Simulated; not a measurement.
# How the atoms sit in HfSeS

HfSeS, trigonal, space group P3m1 (No. 156); a = 3.625 Å and c = 5.874 Å. The picture shows the structure after relaxing cell and atoms with PBEsol with D4 dispersion.

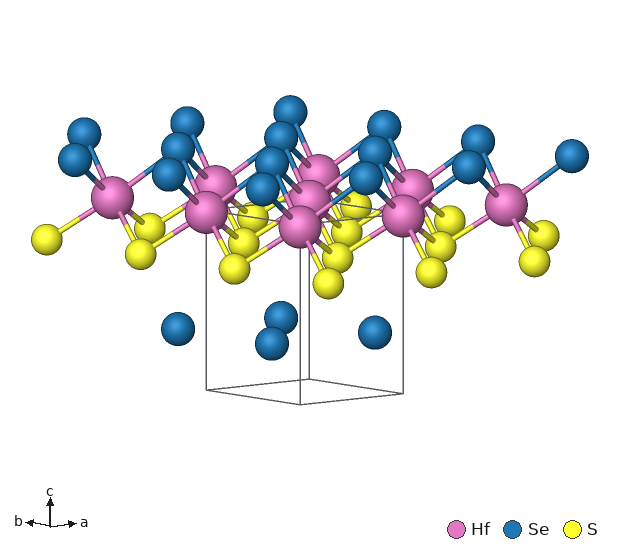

Thin lines mark the conventional cell. Atoms beyond the cell are drawn where they complete the neighbours of those inside.

**By how many S or Se atoms is Hf surrounded, and in which shape?** Three Se and three S, at the corners of an octahedron, three at 2.52 Å and three at 2.65 Å.

**And seen from Se: to which atoms is it bound?** To three Hf.

**And seen from S: to which atoms is it bound?** To three Hf.

Whether HfSeS takes this structure at room conditions isn't tested here.

Measured cost: 25 s on 2 threads of Intel Xeon Platinum 8488C (Sapphire Rapids), shared host (cell relaxation, PBEsol+D4, HfSeS, 3 atoms, k-mesh 12×12×6, cutoff 420 eV).
